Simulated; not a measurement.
# Geometry relaxation of HCl

The run: geometry relaxation of HCl. Method and program: RKS PBE0-D4/def2-TZVP.

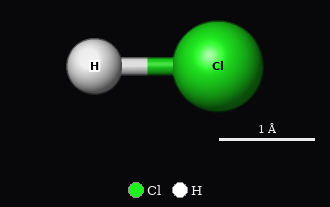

Fig. 1: The starting structure (ball-and-stick view, seen at a tilt). Bond lengths as drawn: Cl–H 1.30 Å.

**Input file**
```yaml
crystal:
  periodic: [false, false, false]
  atoms:
    - {symbol: Cl, position_ang: [0.234627, 0.769697, -2.568057]}
    - {symbol: H, position_ang: [0.344594, 0.306260, -1.360161]}
basis:
  gaussian: {orbitals: def2-TZVP}
hamiltonian: {xc: pbe0, dispersion: d4}
relax: {f_tol: 0.005, max_steps: 200}
```

Launched with:
```bash
dft run in.yaml --threads 2 --pin off --events-out ev --progress --plain --max-ram 5222MiB
```

**The program's output**
```
Functional definition: PBE0
  name "PBE0"
  cite "Adamo & Barone, J. Chem. Phys. 110, 6158 (1999) doi:10.1063/1.478522"
  cite "Perdew, Burke & Ernzerhof, Phys. Rev. Lett. 77, 3865 (1996) doi:10.1103/PhysRevLett.77.3865"
  parent pbe
  parameter a = 0.25
  parameter kappa = 0.804
  parameter beta = 0.06672455060314922
  exchange = (1 - a)*pbe_x(kappa = kappa, mu = beta*pi^2/3) + a*exact_x
  correlation = pbe_c(beta = beta)
312 factors; their error is unknown
mean field evaluation 1: about -12535.0516 eV, gradient 9.4e0 eV
mean field evaluation 2: about -12535.1287 eV, gradient 8.8e0 eV
mean field evaluation 4: about -12535.2718 eV, gradient 2.3e-1 eV
mean field evaluation 8: about -12535.3105 eV, gradient 6.1e-4 eV
mean field -12535.31047455 eV, -460.6641632009 hartree, gradient 4.2e-5 eV, S^2 0.000000; 0 other end points of the search recorded, 0 dependent functions left out
the calculation of the forces begins
reference -12535.31048999 eV, -460.6641637686 hartree; 9, 9 occupied and 34, 34 virtual orbitals, 312 factors
relax step   1: F+E_penalty+E_count = -12535.31506767 eV  Δ(F+E_penalty+E_count) = +0.000e0 eV  max|allowed force component| = 5.582e-1 eV/Å  Δτ_max = 0.0000 Å  (20 SCF iters, accepted)
these checks for a lower state are left out or cut short: starts, cluster_reference, orbital_swaps, neighbouring_geometries, increment
312 factors; their error is unknown
mean field evaluation 16: about -12535.3155 eV, gradient 9.3e-6 eV
mean field -12535.31549442 eV, -460.6643476780 hartree, gradient 9.6e-6 eV, S^2 0.000000; 0 other end points of the search recorded, 0 dependent functions left out
the calculation of the forces begins
reference -12535.31550981 eV, -460.6643482434 hartree; 9, 9 occupied and 34, 34 virtual orbitals, 312 factors
relax step   2: F+E_penalty+E_count = -12535.32007844 eV  Δ(F+E_penalty+E_count) = -5.011e-3 eV  max|allowed force component| = 2.284e-1 eV/Å  Δτ_max = 0.0059 Å  (24 SCF iters, accepted)
these checks for a lower state are left out or cut short: starts, cluster_reference, orbital_swaps, neighbouring_geometries, increment
312 factors; their error is unknown
mean field -12535.31645761 eV, -460.6643830744 hartree, gradient 1.0e-5 eV, S^2 0.000000; 0 other end points of the search recorded, 0 dependent functions left out
the calculation of the forces begins
reference -12535.31647295 eV, -460.6643836383 hartree; 9, 9 occupied and 34, 34 virtual orbitals, 312 factors
relax step   3: F+E_penalty+E_count = -12535.32103532 eV  Δ(F+E_penalty+E_count) = -9.569e-4 eV  max|allowed force component| = 7.474e-3 eV/Å  Δτ_max = 0.0040 Å  (24 SCF iters, accepted)
these checks for a lower state are left out or cut short: starts, cluster_reference, orbital_swaps, neighbouring_geometries, increment
312 factors; their error is unknown
mean field evaluation 32: about -12535.3165 eV, gradient 4.4e-6 eV
mean field -12535.31645820 eV, -460.6643830961 hartree, gradient 4.4e-6 eV, S^2 0.000000; 0 other end points of the search recorded, 0 dependent functions left out
the calculation of the forces begins
reference -12535.31647354 eV, -460.6643836600 hartree; 9, 9 occupied and 34, 34 virtual orbitals, 312 factors
relax step   4: F+E_penalty+E_count = -12535.32103618 eV  Δ(F+E_penalty+E_count) = -8.598e-7 eV  max|allowed force component| = 2.765e-3 eV/Å  Δτ_max = 0.0002 Å  (17 SCF iters, accepted)
```

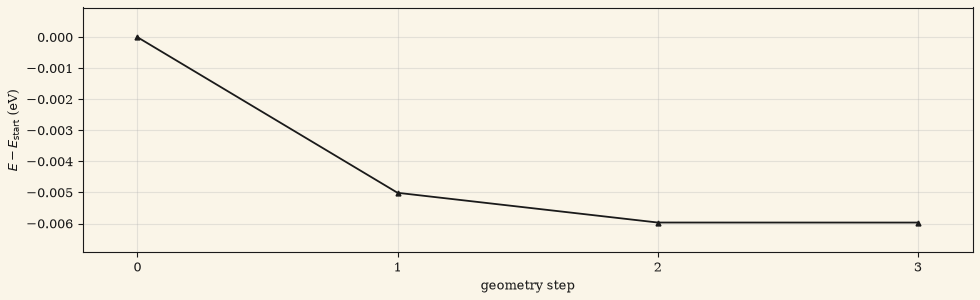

Fig. 2: Progress of the relaxation, step by step (the first geometry is step 0 here and step 1 in the log). The largest moves after the best rigid fit, 0.010 Å, are those of Cl1 and H2. Largest moves by element: H 0.010 Å, Cl 0.010 Å. Among the contacts that change: Cl1–H2 1.298 → 1.279 Å. After 3 geometry steps the energy has fallen by 0.006 eV. Largest force component: 0.56 eV/Å at the start, 0.0028 eV/Å at the end. (Atoms are counted from 1 in the order of the input.)

```
312 factors; their error is unknown
mean field -12535.31645820 eV, -460.6643830961 hartree, gradient 2.2e-5 eV, S^2 0.000000; 1 other end points of the search recorded, 0 dependent functions left out
the calculation of the forces begins
reference -12535.31647354 eV, -460.6643836600 hartree; 9, 9 occupied and 34, 34 virtual orbitals, 312 factors
Total energy: -12535.32105152 eV, -460.6645518977 hartree
Atom 0 at     0.235451     0.766225    -2.559009 Å, force     0.000252    -0.001060     0.002764 eV/Å
Atom 1 at     0.343770     0.309732    -1.369209 Å, force    -0.000252     0.001060    -0.002764 eV/Å
Dipole moment:     0.022243    -0.093741     0.244324 e Å
```

**Trajectory as extended XYZ (Å, eV, eV/Å), 4 frames, from step=1 to step=4**
```
2
Properties=species:S:1:pos:R:3:forces:R:3 step=1 energy=-12535.31507
Cl    0.2346    0.7697   -2.5681    0.0508  -0.2142   0.5582
H     0.3446    0.3063   -1.3602   -0.0508   0.2142  -0.5582
2
Properties=species:S:1:pos:R:3:forces:R:3 step=2 energy=-12535.32008
Cl    0.2351    0.7676   -2.5626    0.0208  -0.0876   0.2284
H     0.3441    0.3084   -1.3656   -0.0208   0.0876  -0.2284
2
Properties=species:S:1:pos:R:3:forces:R:3 step=3 energy=-12535.32104
Cl    0.2355    0.7662   -2.5589   -0.0007   0.0029  -0.0075
H     0.3438    0.3098   -1.3694    0.0007  -0.0029   0.0075
2
Properties=species:S:1:pos:R:3:forces:R:3 step=4 energy=-12535.32104
Cl    0.2355    0.7662   -2.5590    0.0003  -0.0011   0.0028
H     0.3438    0.3097   -1.3692   -0.0003   0.0011  -0.0028
```

**Summary**

| quantity | value |
| --- | --- |
| outcome | converged |
| total energy | −12535.3211 eV |
| mean-field energy | −12535.3165 eV |
| dispersion energy | −0.0046 eV |
| SCF solution under orbital rotations | stable |
| largest force (length of the vector) at the end | 0.003 eV/Å |
| dipole moment | 1.26 D |
| hardware | 2 threads of Arm Neoverse V2, 23 GiB of memory available, shared host |
| wall time | 0.8 s (CPU time 1.3 s) |
| peak memory | 0.36 GiB |
